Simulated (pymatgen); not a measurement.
# MnC₈Ge₄N₂H₂₄S₁₀: powder lines when the lattice is scaled

MnC₈Ge₄N₂H₂₄S₁₀ (space group I4̄, No. 82), a = 9.694 Å and c = 14.561 Å (computed by DFT). Kinematic patterns for Cu Kα₁ radiation (1.5406 Å), computed for this cell and for copies with all axes scaled by −1.0 % and +0.5 %.

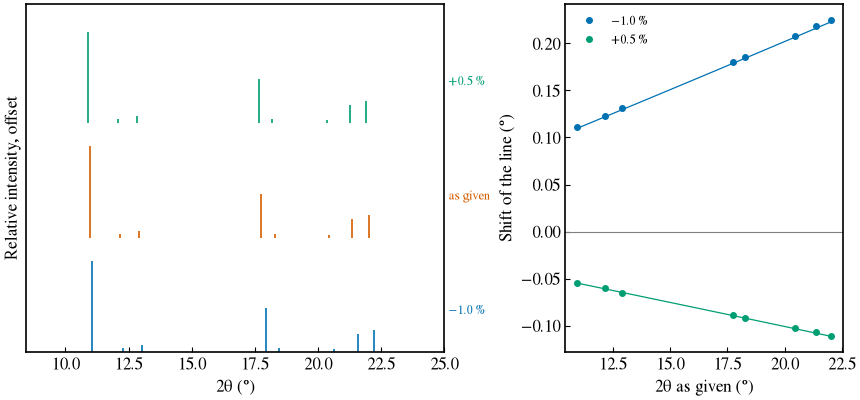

When every axis shrinks by 1.0 %, (101) at 10.96° moves by 0.11° and (202) at 22.01° by 0.22°. Differentiating Bragg's law gives Δ(2θ) = −2 tan θ · Δd/d (the curves on the right), so the same strain shifts lines at high angles most. That's why lattice constants are best taken from them. The structure is taken as given: this run doesn't tell whether it is the form that the compound takes at room conditions.

What the underlying runs cost (pymatgen, X-ray powder pattern, MnGe4H24C8S10N2): 3 runs, 1.2 to 1.3 s each, on 1 thread of Arm Neoverse V2, shared host.
